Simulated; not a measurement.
# Collinear magnetic orders of NiC2S2N2, part 2 of 3

A self-consistent run ends on one state, which hangs on the start. Several orders of NiC2S2N2 are therefore started and their energies compared.

Plane-wave spin-polarised DFT; first run at PBEsol with U = 6 eV on Ni d; each input names its own settings.

So far, largest site moment (μB): step 2 (run 1 (ferro +)) 1.51; step 3 (run 2 (antiferro q=(0,1/2,0) +−)) 1.50.

### 4. Run 3 (antiferro q=(0,1/2,1/2) +−)

Level of this step: PBEsol with U = 6 eV on Ni d; plane-wave spin-polarised DFT, collinear, default PAW files, self-consistent single point.

The density is converged from the given moments; the state reached depends on that start.

To compare like with like, the orbital state of the lowest run so far is carried over.

The cell is doubled to 14 atoms to hold this order.

This run holds the same structure in another cell (c 6.163 → 7.026 Å, α 106.5 → 57.2°, β 106.5 → 68.1°).

Contents of input.yaml:

```yaml
crystal:
  lattice:
    - [5.2535, -1.809445, 0.0]
    - [10.507, 3.61889, 0.0]
    - [3.3994713152, 1.809445, 5.8770086257]
  atoms:
    - { symbol: Ni, position: [0.0, 0.0, 0.0], spin: 2.0 }
    - { symbol: Ni, position: [0.0, 0.5, 0.0], spin: -2.0 }
    - { symbol: C, position: [0.7633, 0.27735, 0.2086] }
    - { symbol: C, position: [0.7633, 0.77735, 0.2086] }
    - { symbol: C, position: [0.2367, 0.72265, 0.7914] }
    - { symbol: C, position: [0.2367, 0.22265, 0.7914] }
    - { symbol: S, position: [0.6222, 0.18395, 0.2543] }
    - { symbol: S, position: [0.6222, 0.68395, 0.2543] }
    - { symbol: S, position: [0.3778, 0.81605, 0.7457] }
    - { symbol: S, position: [0.3778, 0.31605, 0.7457] }
    - { symbol: "N", position: [0.8675, 0.3488, 0.1699] }
    - { symbol: "N", position: [0.8675, 0.8488, 0.1699] }
    - { symbol: "N", position: [0.1325, 0.6512, 0.8301] }
    - { symbol: "N", position: [0.1325, 0.1512, 0.8301] }
magnetization:
  spin_polarized: true
kpoints:
  mp_grid: { grid: [9, 5, 5] }
hamiltonian:
  xc: pbesol
  hubbard:
    occupation_matrices:
      a0_more:
        matrix:
          - [0.9933, 0.0007, 0.0, 0.0038, 0.0]
          - [0.0007, 0.9927, 0.0, -0.0032, 0.0]
          - [0.0, 0.0, 0.9923, 0.0, -0.002]
          - [0.0038, -0.0032, 0.0, 0.9891, 0.0]
          - [0.0, 0.0, -0.002, 0.0, 0.9921]
      a0_less:
        matrix:
          - [0.9842, 0.0451, 0.0, 0.0405, 0.0]
          - [0.0451, 0.5304, 0.0, -0.3659, 0.0]
          - [0.0, 0.0, 0.4691, 0.0, 0.3168]
          - [0.0405, -0.3659, 0.0, 0.6968, 0.0]
          - [0.0, 0.0, 0.3168, 0.0, 0.7877]
    sites:
      - { site: 0, l: d, u_eff: 6.0, starting_ns: [{ spin: up, occupation_matrix: a0_more }, { spin: down, occupation_matrix: a0_less }] }
      - { site: 1, l: d, u_eff: 6.0, starting_ns: [{ spin: up, occupation_matrix: a0_less }, { spin: down, occupation_matrix: a0_more }] }
    projectors: ortho-atomic
scf:
  occupations: { method: fermi_dirac, width: 0.1 }
  lower_state_search: "off"
checkpoint:
  write: ground.run
  compress: false
  write_wavefunctions: false
  write_every: 100000
```

Command:

```bash
> dft run input.yaml --threads 4 --pin off --max-ram 15360MiB --backend cpu --events-out ev --progress --plain --runs-dir out
```

Numbers of over 12 decimals in the logs are rounded to 6 here.

Log:

```text
[...]
Crystal: 14 atoms, lattice volume = 223.465 Å³
Basis set: ecut = 420 eV, 4357 PW (Γ)
Bands: 64, of which v1, the nominal top of the filled ones, is band 48 counted from 1 (47 counted from 0)
Symmetry: 2 space group operations
[...]
k-points: 113 of 225
[...]
Starting moments: Σ|m| = 4 μB on 2 of 14 sites
[...]
Free energy (F): -17642.998136 eV
[...]
Internal energy: -17642.997872 eV  (E = F + TS)
E sigma→0 (E₀):  -17642.998004 eV
Entropy (-TS):   -0.000263 eV (-0.019 meV/atom)
Fermi energy:    4.654896 eV
[...]
--- Specified on-site occupations, and those of the state reported ---
  electrons in the specified blocks: 16.8554 specified, 16.8481 found
[...]
Occupation matrices written to <dir>
[key lines of the parts left out:]
SCF converged after 27 iterations
Magnetization: -0.0000 μB (48.0000 up, 48.0000 down)
```

Run time: 2.6 min. Hardware: 4 threads of Arm Neoverse V1, shared host; peak memory 2.7 GiB.

Site moment by atom:

```tsv
atom	site moment (μB)
Ni1	1.50
Ni2	-1.50
C3	0.00
C4	0.00
C5	0.00
C6	0.00
S7	0.00
S8	0.00
S9	0.00
S10	0.00
N11	-0.02
N12	0.02
N13	-0.02
N14	0.02
```

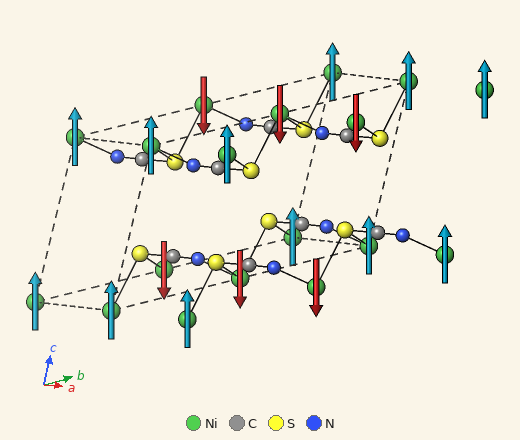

Site moment as arrows, the longest 1.50 μB. Up and down stand for the sign. Arrows give size and sign along the axis of quantisation, drawn up and down the page. The two directions have two colours. Bonds to atoms that aren't drawn are left out. 2×1×1 cells are drawn. Some periodic images of atoms are drawn too.

The run ends antiferromagnetic, with moments up to 1.50 μB, 1.19 meV an atom above the first run in free energy.

### 5. Run 4 (antiferro q=(0,0,1/2) +−)

To compare like with like, the orbital state of the lowest run so far is carried over.

The cell is doubled to 14 atoms to hold this order.

This run holds the same structure in another cell (b 11.113 → 5.556 Å, c 7.026 → 12.325 Å, α 57.2 → 106.5°, β 68.1 → 106.5°).

input.yaml, the sections that differ from step 4:

```yaml
crystal:
  lattice:
    - [5.2535, -1.809445, 0.0]
    - [5.2535, 1.809445, 0.0]
    - [-3.7080573696, 0.0, 11.7540172514]
  atoms:
    - { symbol: Ni, position: [0.0, 0.0, 0.0], spin: 2.0 }
    - { symbol: Ni, position: [0.0, 0.0, 0.5], spin: -2.0 }
    - { symbol: C, position: [0.7633, 0.7633, 0.1043] }
    - { symbol: C, position: [0.7633, 0.7633, 0.6043] }
    - { symbol: C, position: [0.2367, 0.2367, 0.3957] }
    - { symbol: C, position: [0.2367, 0.2367, 0.8957] }
    - { symbol: S, position: [0.6222, 0.6222, 0.12715] }
    - { symbol: S, position: [0.6222, 0.6222, 0.62715] }
    - { symbol: S, position: [0.3778, 0.3778, 0.37285] }
    - { symbol: S, position: [0.3778, 0.3778, 0.87285] }
    - { symbol: "N", position: [0.8675, 0.8675, 0.08495] }
    - { symbol: "N", position: [0.8675, 0.8675, 0.58495] }
    - { symbol: "N", position: [0.1325, 0.1325, 0.41505] }
    - { symbol: "N", position: [0.1325, 0.1325, 0.91505] }
kpoints:
  mp_grid: { grid: [10, 10, 3] }
# magnetization, hamiltonian, scf, checkpoint: as in step 4
```

Log:

```text
[...]
Crystal: 14 atoms, lattice volume = 223.465 Å³
Basis set: ecut = 420 eV, 4363 PW (Γ)
Bands: 64, of which v1, the nominal top of the filled ones, is band 48 counted from 1 (47 counted from 0)
Symmetry: 4 space group operations
[...]
k-points: 86 of 300
[...]
Starting moments: Σ|m| = 4 μB on 2 of 14 sites
[...]
Free energy (F): -17643.019400 eV
[...]
Internal energy: -17643.019131 eV  (E = F + TS)
E sigma→0 (E₀):  -17643.019266 eV
Entropy (-TS):   -0.000269 eV (-0.019 meV/atom)
Fermi energy:    4.670090 eV
[...]
--- Specified on-site occupations, and those of the state reported ---
  electrons in the specified blocks: 16.8554 specified, 16.8580 found
[...]
Occupation matrices written to <dir>
[key lines of the parts left out:]
SCF converged after 25 iterations
Magnetization: 0.0000 μB (48.0000 up, 48.0000 down)
```

It took 67 s on 4 threads; peak memory 2.1 GiB.

The run ends antiferromagnetic, with moments up to 1.50 μB, 0.330 meV an atom below the first run in free energy.

### 6. Order 5, typed as antiferro q=(1/2,1/2,0) +−

The shells start from the occupation matrices of the lowest run so far, in the hope that the orders share one orbital state.

The cell is doubled to 14 atoms to hold this order.

This run holds the same structure in another cell (a 5.556 → 11.113 Å, b 5.556 → 10.507 Å, c 12.325 → 6.163 Å, α 106.5 → 107.5°, γ 38.0 → 19.0°).

Contents of input.yaml:

```yaml
crystal:
  lattice:
    - [10.507, -3.61889, 0.0]
    - [10.507, 0.0, 0.0]
    - [-1.8540286848, 0.0, 5.8770086257]
  atoms:
    - { symbol: Ni, position: [0.0, 0.0, 0.0], spin: 2.0 }
    - { symbol: Ni, position: [0.5, 0.0, 0.0], spin: -2.0 }
    - { symbol: C, position: [0.0, 0.7633, 0.2086] }
    - { symbol: C, position: [0.5, 0.7633, 0.2086] }
    - { symbol: C, position: [0.0, 0.2367, 0.7914] }
    - { symbol: C, position: [0.5, 0.2367, 0.7914] }
    - { symbol: S, position: [0.0, 0.6222, 0.2543] }
    - { symbol: S, position: [0.5, 0.6222, 0.2543] }
    - { symbol: S, position: [0.0, 0.3778, 0.7457] }
    - { symbol: S, position: [0.5, 0.3778, 0.7457] }
    - { symbol: "N", position: [0.0, 0.8675, 0.1699] }
    - { symbol: "N", position: [0.5, 0.8675, 0.1699] }
    - { symbol: "N", position: [0.0, 0.1325, 0.8301] }
    - { symbol: "N", position: [0.5, 0.1325, 0.8301] }
magnetization:
  spin_polarized: true
kpoints:
  mp_grid: { grid: [5, 10, 6] }
hamiltonian:
  xc: pbesol
  hubbard:
    occupation_matrices:
      a0_more:
        matrix:
          - [0.9932, 0.0007, 0.0, 0.0038, 0.0]
          - [0.0007, 0.9927, 0.0, -0.0033, 0.0]
          - [0.0, 0.0, 0.9923, 0.0, -0.0019]
          - [0.0038, -0.0033, 0.0, 0.9891, 0.0]
          - [0.0, 0.0, -0.0019, 0.0, 0.992]
      a0_less:
        matrix:
          - [0.9842, 0.045, 0.0, 0.0404, 0.0]
          - [0.045, 0.5303, 0.0, -0.3659, 0.0]
          - [0.0, 0.0, 0.4705, 0.0, 0.3162]
          - [0.0404, -0.3659, 0.0, 0.6968, 0.0]
          - [0.0, 0.0, 0.3162, 0.0, 0.788]
    sites:
      - { site: 0, l: d, u_eff: 6.0, starting_ns: [{ spin: up, occupation_matrix: a0_more }, { spin: down, occupation_matrix: a0_less }] }
      - { site: 1, l: d, u_eff: 6.0, starting_ns: [{ spin: up, occupation_matrix: a0_less }, { spin: down, occupation_matrix: a0_more }] }
    projectors: ortho-atomic
scf:
  occupations: { method: fermi_dirac, width: 0.1 }
  lower_state_search: "off"
checkpoint:
  write: ground.run
  compress: false
  write_wavefunctions: false
  write_every: 100000
```

Log:

```text
[...]
Free energy (F): -17643.016782 eV
[...]
Internal energy: -17643.016490 eV  (E = F + TS)
E sigma→0 (E₀):  -17643.016636 eV
Entropy (-TS):   -0.000292 eV (-0.021 meV/atom)
Fermi energy:    4.689624 eV
[...]
--- Specified on-site occupations, and those of the state reported ---
  electrons in the specified blocks: 16.8582 specified, 16.8570 found
[...]
Occupation matrices written to <dir>
[key lines of the parts left out:]
SCF converged after 28 iterations
Magnetization: -0.0000 μB (48.0000 up, 48.0000 down)
```

Wall time 2.6 min (4 threads); peak memory 2.4 GiB.

The run ends antiferromagnetic, with moments up to 1.50 μB, 0.143 meV an atom below the first run in free energy.

### 7. Start 6: antiferro q=(1/2,1/2,1/2) +−

To compare like with like, the orbital state of the lowest run so far is carried over.

The cell is doubled to 14 atoms to hold this order.

This run holds the same structure in another cell (c 6.163 → 7.026 Å, α 107.5 → 61.1°, β 106.5 → 57.2°).

input.yaml, the sections that differ from step 6:

```yaml
crystal:
  lattice:
    - [10.507, -3.61889, 0.0]
    - [10.507, 0.0, 0.0]
    - [3.3994713152, -1.809445, 5.8770086257]
  atoms:
    - { symbol: Ni, position: [0.0, 0.0, 0.0], spin: 2.0 }
    - { symbol: Ni, position: [0.5, 0.0, 0.0], spin: -2.0 }
    - { symbol: C, position: [0.8957, 0.7633, 0.2086] }
    - { symbol: C, position: [0.3957, 0.7633, 0.2086] }
    - { symbol: C, position: [0.6043, 0.2367, 0.7914] }
    - { symbol: C, position: [0.1043, 0.2367, 0.7914] }
    - { symbol: S, position: [0.87285, 0.6222, 0.2543] }
    - { symbol: S, position: [0.37285, 0.6222, 0.2543] }
    - { symbol: S, position: [0.62715, 0.3778, 0.7457] }
    - { symbol: S, position: [0.12715, 0.3778, 0.7457] }
    - { symbol: "N", position: [0.91505, 0.8675, 0.1699] }
    - { symbol: "N", position: [0.41505, 0.8675, 0.1699] }
    - { symbol: "N", position: [0.58495, 0.1325, 0.8301] }
    - { symbol: "N", position: [0.08495, 0.1325, 0.8301] }
kpoints:
  mp_grid: { grid: [9, 9, 9] }
# magnetization, hamiltonian, scf, checkpoint: as in step 6
```

Log:

```text
[...]
Crystal: 14 atoms, lattice volume = 223.465 Å³
Basis set: ecut = 420 eV, 4359 PW (Γ), FFT grids on a1−a2, a1−a3, a3
Bands: 64, of which v1, the nominal top of the filled ones, is band 48 counted from 1 (47 counted from 0)
Symmetry: 4 space group operations
[...]
k-points: 205 of 729
[...]
Starting moments: Σ|m| = 4 μB on 2 of 14 sites
[...]
Free energy (F): -17643.012301 eV
[...]
Internal energy: -17643.011983 eV  (E = F + TS)
E sigma→0 (E₀):  -17643.012142 eV
Entropy (-TS):   -0.000318 eV (-0.023 meV/atom)
Fermi energy:    4.683215 eV
[...]
--- Specified on-site occupations, and those of the state reported ---
  electrons in the specified blocks: 16.8582 specified, 16.8545 found
[...]
Occupation matrices written to <dir>
[key lines of the parts left out:]
SCF converged after 25 iterations
Magnetization: 0.0000 μB (48.0000 up, 48.0000 down)
```

Elapsed: 2.1 min, on 4 threads; peak memory 4 GiB; 8.5 min of CPU time.

The run ends antiferromagnetic, with moments up to 1.50 μB, 0.177 meV an atom above the first run in free energy.

### 8. Start 7: ferro +

An open shell under U can end in several orbital states, so this order is run again from the occupation matrices of the lowest run so far.

Contents of input.yaml:

```yaml
crystal:
  lattice:
    - [5.2535, -1.809445, 0.0]
    - [5.2535, 1.809445, 0.0]
    - [-1.8540286848, 0.0, 5.8770086257]
  atoms:
    - { symbol: Ni, position: [0.0, 0.0, 0.0], spin: 2.0 }
    - { symbol: C, position: [0.7633, 0.7633, 0.2086] }
    - { symbol: C, position: [0.2367, 0.2367, 0.7914] }
    - { symbol: S, position: [0.6222, 0.6222, 0.2543] }
    - { symbol: S, position: [0.3778, 0.3778, 0.7457] }
    - { symbol: "N", position: [0.8675, 0.8675, 0.1699] }
    - { symbol: "N", position: [0.1325, 0.1325, 0.8301] }
magnetization:
  spin_polarized: true
kpoints:
  mp_grid: { grid: [10, 10, 6] }
hamiltonian:
  xc: pbesol
  hubbard:
    occupation_matrices:
      a0_more:
        matrix:
          - [0.9932, 0.0007, 0.0, 0.0038, 0.0]
          - [0.0007, 0.9927, 0.0, -0.0033, 0.0]
          - [0.0, 0.0, 0.9923, 0.0, -0.0019]
          - [0.0038, -0.0033, 0.0, 0.9891, 0.0]
          - [0.0, 0.0, -0.0019, 0.0, 0.992]
      a0_less:
        matrix:
          - [0.9842, 0.045, 0.0, 0.0404, 0.0]
          - [0.045, 0.5303, 0.0, -0.3659, 0.0]
          - [0.0, 0.0, 0.4705, 0.0, 0.3162]
          - [0.0404, -0.3659, 0.0, 0.6968, 0.0]
          - [0.0, 0.0, 0.3162, 0.0, 0.788]
    sites:
      - { site: 0, l: d, u_eff: 6.0, starting_ns: [{ spin: up, occupation_matrix: a0_more }, { spin: down, occupation_matrix: a0_less }] }
    projectors: ortho-atomic
scf:
  occupations: { method: fermi_dirac, width: 0.1 }
  lower_state_search: "off"
checkpoint:
  write: ground.run
  compress: false
  write_wavefunctions: false
  write_every: 100000
```

Log:

```text
[...]
Crystal: 7 atoms, lattice volume = 111.733 Å³
Basis set: ecut = 420 eV, 2179 PW (Γ)
Bands: 32, of which v1, the nominal top of the filled ones, is band 24 counted from 1 (23 counted from 0)
Symmetry: 4 space group operations
[...]
k-points: 172 of 600
[...]
Starting moments: Σ|m| = 2 μB on 1 of 7 sites
[...]
Free energy (F): -8821.507389 eV
[...]
Internal energy: -8821.507240 eV  (E = F + TS)
E sigma→0 (E₀):  -8821.507314 eV
Entropy (-TS):   -0.000148 eV (-0.021 meV/atom)
Fermi energy:    4.664884 eV
[...]
--- Specified on-site occupations, and those of the state reported ---
  electrons in the specified blocks: 8.4291 specified, 8.4276 found
[...]
Occupation matrices written to <dir>
[key lines of the parts left out:]
SCF converged after 23 iterations
Magnetization: 1.9999 μB (24.9999 up, 23.0001 down)
```

Elapsed: 40 s, on 4 threads; peak memory 1.3 GiB.

The run ends ferromagnetic, with moments up to 1.51 μB.

It ends on the same state as the earlier run of this order.

(Part 2 of 3 ends here.)

[Logs and program files are shortened in this print: banners, set-up blocks, solver, clock and traceback lines can be left out without a mark of their own.]

[Logs are printed without paths, hosts, clocks, repeated set-up lines and the standing remarks that a program may print on its own settings, such as how far it seeks lower states.]

[Hosts, paths, dates, database ids (printed as entryN), source tags and the programs' standing remarks are cut or masked in the printed files.]

[Where a cell is said to come from a database of computed structures, the database is the Materials Project.]
